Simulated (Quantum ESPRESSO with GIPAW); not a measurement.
# Parts of the ³⁹K shielding in K₂SbF₅

K₂SbF₅, orthorhombic, space group Cmcm (No. 63). Shieldings were computed by the GIPAW method with PBEsol in Quantum ESPRESSO, after the atoms had been relaxed in the given cell. The method adds up four parts: the currents of the core electrons, of the valence electrons as smooth waves, and two corrections for what these waves miss close to the nucleus, one diamagnetic and one paramagnetic.

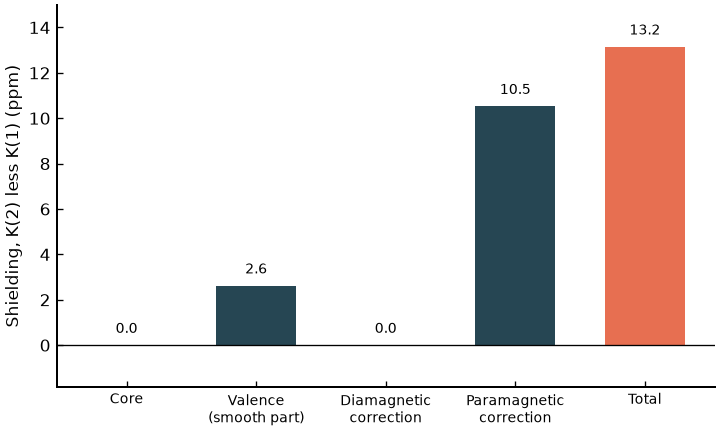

| site | neighbours | core | valence | diamagnetic corr. | paramagnetic corr. | shielding (ppm) |
| --- | --- | --- | --- | --- | --- | --- |
| K(1) | five F at 2.55 to 2.68 Å | 1192.4 | 121.5 | −3.5 | −112.4 | 1198.0 |
| K(2) | 12 F at 2.85 to 3.26 Å | 1192.4 | 124.1 | −3.5 | −101.8 | 1211.2 |

K(2) is shielded by 13.2 ppm more than K(1). Most of this, 10.5 ppm, comes from the paramagnetic correction. The core, though it shields strongly, is taken from the free atom and drops out of the difference. The paramagnetic part depends on how easily the field mixes filled with empty states around the atom, which is where neighbours and bonds tell. Spin–orbit coupling, which Sb would call for, is left out.

Measured cost of this study's runs, whether or not they are used above (PBEsol, K2SbF5, 16 atoms, k-mesh 3×3×3, cutoff 55 Ry), all on 8 MPI ranks of Arm Neoverse V2, shared host:

| program | run | wall time |
| --- | --- | --- |
| Quantum ESPRESSO's pw.x | SCF | 36 s |
| Quantum ESPRESSO's gipaw.x | NMR shieldings | 8.5 min |

Each time is that of one step. Some steps read the files of earlier runs, which need not all be listed here.

[This study's Quantum ESPRESSO runs used a patched development version (8.0dev).]
